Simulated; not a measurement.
# Charge states of Pb_B in BP

Pb on a B site (Pb_B) in BP (F4̄3m), in a supercell of 54 atoms. The energies are r²SCAN results of an electronic-structure code. Formation energies are given with chemical potentials of the pure elements. For B that is the B-rich limit. Other conditions shift all charge states alike, by an amount that depends on the compounds of Pb too. Each straight piece belongs to one charge state, whose charge is the slope; dots mark the transition levels.

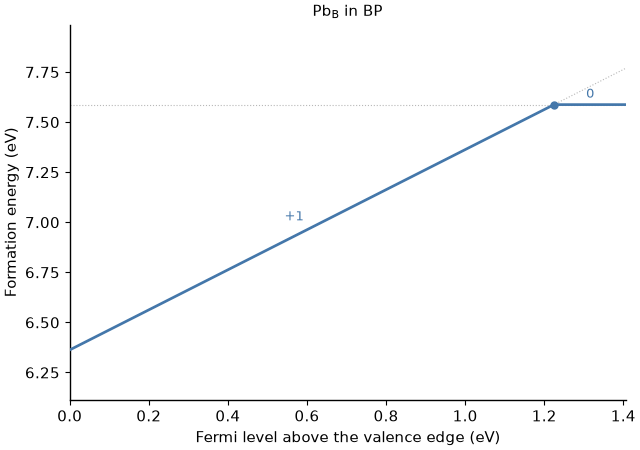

**Which charge state is the lowest with the Fermi level 1.1 eV above the valence edge, and what does the defect cost there?** +1, at 7.46 eV.

**Where is the level ε(+1/0)?** 1.22 eV above the valence edge, which is 0.18 eV below the conduction edge.

**Does it act as a donor or an acceptor when the Fermi level is in the middle of the gap?** As a donor: it is positively charged.

Levels within about 0.2 eV of a band edge can't be told from shallow ones in a cell of 54 atoms. Charge states from +1 to −1 were run. In charge state −1 carriers would sit in a band of the host, so it is left out. The corrections for finite cell size reach 0.74 eV. The gap is 1.41 eV in r²SCAN, as a rule still less than the measured one. The chemical potential of Pb is that of the pure element; where a compound with the host's elements holds it more firmly, the true limit is lower, which raises all these energies alike and leaves the levels alone.

Unless a measurement is named, the values are calculated.

Wall times in the study that this comes from, which may hold more runs than are used here, all on 4 threads of Intel Xeon Platinum 8559C (Emerald Rapids), shared host:

| run | level | formula | atoms | charge | k-mesh | cutoff | runs | wall time |
| --- | --- | --- | --- | --- | --- | --- | --- | --- |
| relaxation of atoms | r2SCAN | B26P27Pb | 54 | -1 | 2×2×2 | 500 eV | 1 | 90 s |
| relaxation of atoms | r2SCAN, spin-polarised | B26P27Pb | 54 | 0 | 2×2×2 | 500 eV | 1 | 3.2 min |
| relaxation of atoms | r2SCAN | B26P27Pb | 54 | +1 | 2×2×2 | 500 eV | 1 | 80 s |
| relaxation of atoms | r2SCAN, spin-polarised | B26P27Pb | 54 | +1 | 2×2×2 | 500 eV | 1 | 3.6 min |
| relaxation of atoms | r2SCAN, spin-polarised | B26P27Pb | 54 | -1 | 2×2×2 | 500 eV | 1 | 3.6 min |
| relaxation of atoms | r2SCAN | BP | 2 | 0 | 6×6×6 | 500 eV | 1 | 0.72 s |
| SCF, from a saved state | r2SCAN | B26P27Pb | 54 | -1 | 2×2×2 | 500 eV | 1 | 13 s |
| SCF, from a saved state | r2SCAN, spin-polarised | B26P27Pb | 54 | 0 | 2×2×2 | 500 eV | 4 | 45 to 51 s each |
| SCF and fields at the nuclei, from a saved state | r2SCAN, spin-polarised | B26P27Pb | 54 | 0 | 2×2×2 | 500 eV | 1 | 32 s |
| SCF, from a saved state | r2SCAN | B26P27Pb | 54 | +1 | 2×2×2 | 500 eV | 1 | 13 s |
| SCF and fields at the nuclei, from a saved state | r2SCAN, spin-polarised | B26P27Pb | 54 | +1 | 2×2×2 | 500 eV | 1 | 27 s |
| SCF and fields at the nuclei, from a saved state | r2SCAN, spin-polarised | B26P27Pb | 54 | -1 | 2×2×2 | 500 eV | 1 | 26 s |
| SCF and bands | r2SCAN | BP | 2 | 0 | 6×6×6 | 500 eV | 1 | 1.1 s |
| place-levels (post-processing) | r2SCAN | B26P27Pb | 54 | 0 | – | – | 1 | 0.44 s |

Each time is that of one step. Some steps read the files of earlier runs, which need not all be listed here.
